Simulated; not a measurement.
# C (Fd-3m): B_i (void), q = −1, part 2 of 2

Wanted: the geometry of B_i (void) at charge −1 in C (Fd-3m), and the states that it brings. We take a cell of 128 host atoms with 1 B put in.

Plane-wave PAW DFT, PBEsol; relaxation and single points of a defect supercell at fixed charge in a uniform background.

So far. Step 2 (Relaxing the atoms, PBEsol): Among the bonds that opened: C54–C61 1.54 to 2.20 Å; C55–C56 1.54 to 2.20 Å.

### 3. Single point

Level of this step: plane-wave PAW DFT, PBEsol; single point of a charged defect supercell on the structure relaxed with PBEsol; PAW set soft_1.

The relaxed structure is kept and the sampling changed to a 2×2×2 shifted mesh. This run also reports how far each state near the gap is spread.

The sampling is now a 2×2×2 shifted mesh.

The input, qm1.point/input.yaml:

```yaml
crystal:
  checkpoint: "../qm1.relax.run"
  host: checkpoint
total_charge: -1
basis:
  ecutwfc: 420
  xc_grid: 2
hamiltonian:
  xc: pbesol
  pseudopotentials: { kind: paw, paw: { folder: soft_1 }, xc_functional: pbe }
kpoints:
  mp_grid: { grid: [2, 2, 2], shift: [0.5, 0.5, 0.5] }
scf:
  occupations: { method: fermi_dirac, width: 0.01 }
  max_iter: 60
output:
  forces: true
  eigenvalues: true
  charged_corrections:
    epsilon: 5.87
    static_epsilon: 5.87
    defect_position: [0.1875, 0.6875, 0.6875]
  eigenstates: { localisation: true }
  populations: true
  band_densities: [{ bands: [v1, v1] }, { bands: [c1, c1] }]
  write_density: true
  write_potential: true
  volumetric_format: npy
checkpoint:
  read: "../qm1.relax.run"
  write: "../qm1.point.run"
  compress: false
  write_wavefunctions: false
  write_every: 100000
```

On the command line:

```
$ dft run input.yaml --threads 4 --pin off --max-ram 7536MiB --backend cpu --events-out ev --progress --plain --runs-dir out
```

Numbers of over 12 decimals in the logs are rounded to 6 here.

Log:

```text
[...]
crystal.checkpoint: the structure is that of <dir>, a `relax` run, at its step 15: its result, under pbesol at a charge of -1 e; 129 atoms read, 0 with a starting moment; crystal.structure_sha256 for this input is
[...]
Crystal: 129 atoms, lattice volume = 718.100 Å³
Basis set: ecut = 420 eV, 14163 PW (Γ), exchange–correlation on 144×144×144 points (8 copies of the dense FFT grid, shifted against one another)
Bands: 387, of which v1, the nominal top of the filled ones, is band 258 counted from 1 (257 counted from 0)
Symmetry: 1 space group operations
[...]
k-points: 4 of 8 (time reversal used)
[...]
iter 1 solved again at ethr=5.55e-6 eV; its pass at ethr=3.10e-3 eV (dr2=2.87e-2 eV) is discarded
[...]
SCF iter   6: F=-31697.814610 eV  HF=-31697.814610 eV  |F-HF|=5.82e-9  |Δ(HF+E_count)|=   1.88e-7  Δρ=2.30e-6  dr2=2.82e-8  ethr=1.94e-11  ⟨swp⟩=11.8  Hψ=10673  notcnv=0
SCF 1 converged in 6 iterations: F = -31697.814610 eV  dr2 = 2.82e-8
[...]
SCF converged after 6 iterations
Free energy (F): -31697.814610 eV
[...]
Internal energy: -31697.814610 eV  (E = F + TS)
E sigma→0 (E₀):  -31697.814610 eV
Fermi energy:    16.888382 eV
[...]
--- Forces (eV/Å), atoms counted from 1 ---
  atom   1  C      0.03074023     0.03757315     0.03283904
  atom   2  C     -0.03534756    -0.03645552    -0.03239253
  [... 21 atoms left out ...]
  atom  24  C      0.04687383    -0.06430440    -0.02916422
  [... 5 atoms left out ...]
  atom  30  C     -0.07747488    -0.09206392    -0.06767688
  atom  31  C      0.04253571     0.01012286    -0.03926847
  atom  32  C     -0.05497494    -0.02577284    -0.01824473
  [... 22 atoms left out ...]
  atom  55  C      0.11795455    -0.05779848     0.06908364
  atom  56  C     -0.06114264    -0.04347860     0.04843388
  [... 4 atoms left out ...]
  atom  61  C      0.10711023     0.17374579    -0.01122141
  atom  62  C      0.00939529    -0.10867547    -0.01798488
  atom  63  C      0.04988784     0.04505396     0.03102887
  [... 65 atoms left out ...]
  atom 129  B     -0.06734988     0.06611659    -0.06813501
  max |Σ_I F_I| component: 1.01e-4 eV/Å
--- Charged-cell corrections in eV (Makov–Payne, q = -1.000 e, ε = 5.870) ---
[...]
E_corr1          = +0.395605  (monopole, q²α_M/2εL)
[...]
--- Band table (eV) ---
[...]
[... further k-points left out ...]
--- Löwdin populations: 129 sites ---
  site symbol       q [e]
     0      C      3.9925
     1      C      3.9923
  [... 21 atoms left out ...]
    23      C      3.9495
  [... 5 atoms left out ...]
    29      C      3.9808
    30      C      4.0056
    31      C      3.9964
  [... 22 atoms left out ...]
    54      C      4.0944
    55      C      4.0893
  [... 4 atoms left out ...]
    60      C      4.0900
    61      C      3.9625
    62      C      3.9624
  [... 65 atoms left out ...]
   128      B      3.0157
  spilling = 0.003425 (of n_electrons = 516.000000)
--- Band densities, each state counted as filled ---
  window                                       electrons  max residual (eV)  cut levels
  bands: [v1, v1]                               2.000000             3.3e-9           0
  bands: [c1, c1]                               2.000000             4.2e-4           0
```

Wall time 2.3 min (4 threads of Arm Neoverse V1, shared host); peak memory 4.8 GiB.

Reading the cycles: dr2 is the Hartree energy of the density residual (eV), the measure of convergence; HF is the Harris–Foulkes estimate of the energy, which meets the free energy F at convergence.

Under PBEsol at a 2×2×2 shifted mesh the largest force component on this structure is 0.17 eV/Å, so it isn't at rest in these settings.

From eigenstates.tsv, first k-point; energies on the run's zero. The participation number counts the atoms that a state is spread over, of 129; bands count from 0.

```csv
spin,band,energy (eV),occupation,participation,largest share on,share
both,252,12.419,2.00,90.3,C61,0.05
both,253,12.894,2.00,107.9,C56,0.03
both,254,13.352,2.00,127.2,C62,0.01
both,255,13.368,2.00,117.2,C61,0.03
both,256,14.941,2.00,10.8,C54,0.20
both,257,15.885,2.00,10.6,B129,0.22
both,258,17.746,0.00,47.0,B129,0.06
both,259,18.059,0.00,117.2,C95,0.01
both,260,18.121,0.00,118.5,C32,0.01
both,261,18.143,0.00,117.4,C77,0.01
both,262,18.182,0.00,113.6,C13,0.02
```

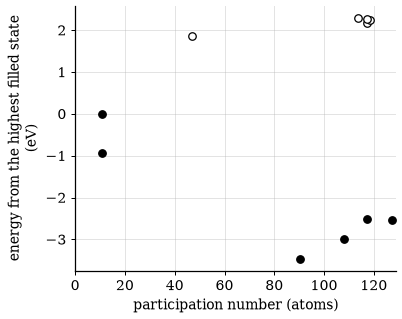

States next to the filling edge at the first k-point: energy against spread. Filled marks are occupied, open marks empty.

Under PBEsol at the first k-point of a 2×2×2 shifted mesh, the highest filled state is spread over 11 of 129 atoms, and the lowest empty one, 1.86 eV above it, is spread over 47 of 129 atoms.

Löwdin populations of the atoms near the centre, and their excess over far atoms of the same element, which can also hold differences between inequivalent host sites (the log counts sites from 0):

| atom | distance from the centre (Å) | electrons | excess |
| --- | --- | --- | --- |
| B129 | 0.86 | 3.016 | - |
| C61 | 1.43 | 4.090 | 0.098 |
| C31 | 1.57 | 4.006 | 0.014 |
| C63 | 1.69 | 3.962 | -0.030 |
| C56 | 1.79 | 4.089 | 0.097 |
| C32 | 1.80 | 3.996 | 0.004 |
| C30 | 1.82 | 3.981 | -0.011 |
| C55 | 1.83 | 4.094 | 0.102 |

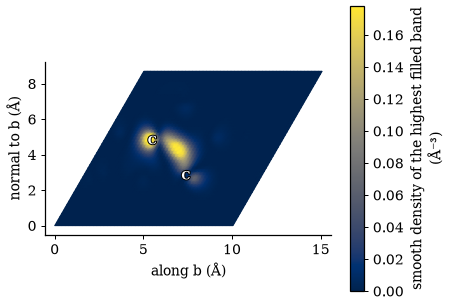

Smooth density of the highest filled band in the bc plane at fractional x = 0.188, through the centre, with atoms of C within 0.45 Å of it.

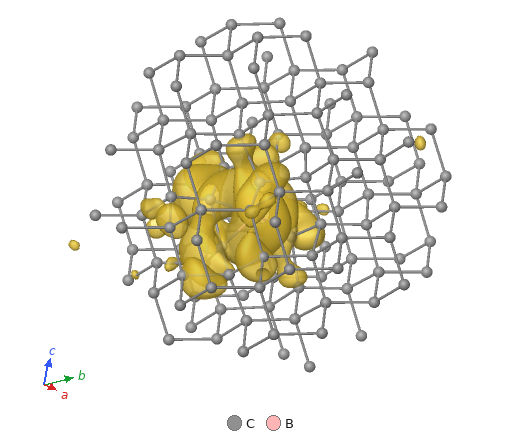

Surface of smooth density of the highest filled band = 0.015 Å⁻³, which holds about 70 % of the integral of its size. Atoms within 5.5 Å of the centre are drawn.

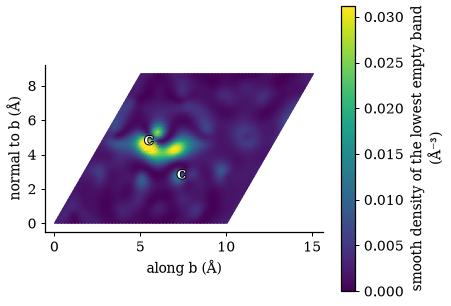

Smooth density of the lowest empty band in the bc plane at fractional x = 0.188, through the centre, with atoms of C within 0.45 Å of it.

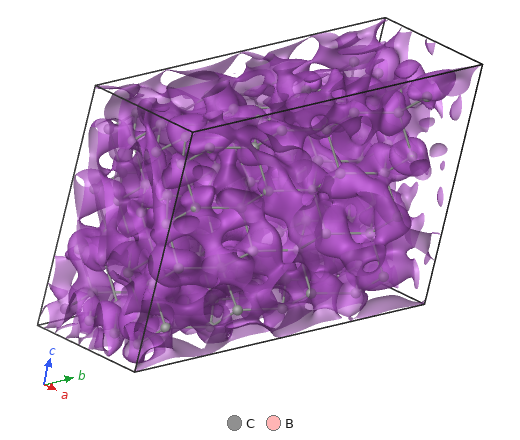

Surface of smooth density of the lowest empty band = 0.0024 Å⁻³, which holds about 70 % of the integral of its size.

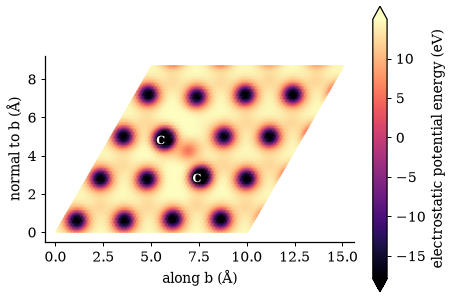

Electrostatic potential energy in the bc plane at fractional x = 0.188, through the centre, with atoms of C within 0.45 Å of it. With pseudopotentials it is smooth inside the atoms' cores, unlike the true potential.

### 4. Results

```yaml
charge: −1
total_moment: none, the run has no spin polarisation
energy_gained_in_the_first_finished_relaxation_of_this_state_as_set_up: 15.59 eV, from the start as set up
largest_displacement_from_the_places_given_at_the_start: 0.86 Å
neighbours_of_b129: C 1.47, C 1.48, C 1.55, C 1.55, C 2.00, C 2.00 Å
correction_by_place_levels_image_charge_and_alignment_pbesol: 0.25 eV
highest_filled_state_at_the_first_k_point: spread over 11 of 129 atoms
lowest_empty_state_at_the_first_k_point: 1.86 eV above it, spread over 47 of 129 atoms
```

At charge −1 the cell relaxes by 15.59 eV from its start (a figure that depends in part on that start) in its first finished relaxation; after the last one (PBEsol) atoms stand up to 0.86 Å from the places given at the start; at the first k-point the highest filled state is spread over 11 of 129 atoms and the lowest empty one lies 1.86 eV above it. place-levels (PBEsol) holds charge −1 at 0 μB, and puts (0/−1) at 3.96 eV above the valence top, with a gap of 4.02 eV. The energy fell by 15.591 eV from the randomly displaced start; against the sites as typed, B129 ends farthest off, by 0.86 Å, once the mean shift is taken out. B129 ends 0.86 Å from where it was put, so the defect's name tells the start alone. Against a neutral run at the same places, place-levels reads the difference in charge as narrow (1.15 Å where it is widest against the cell, wide from 1.42 Å); the carrier so read can be that of either run. What this leaves open: PBEsol makes the gap too small and tends to spread out bound carriers; force components of up to 0.17 eV/Å remain in a run at the final settings.

[Logs are printed without paths, hosts, clocks, repeated set-up lines and the standing remarks that a program may print on its own settings, such as how far it seeks lower states.]

[Hosts, paths, dates, database ids (printed as entryN), source tags and the programs' standing remarks are cut or masked in the printed files.]

[A defect's name tells the site on which it was built; relaxed atoms can leave that site.]

[For some hosts the program warned that the k-mesh of the response run may be too coarse for force constants and the static dielectric constant; such warnings are not shown here.]
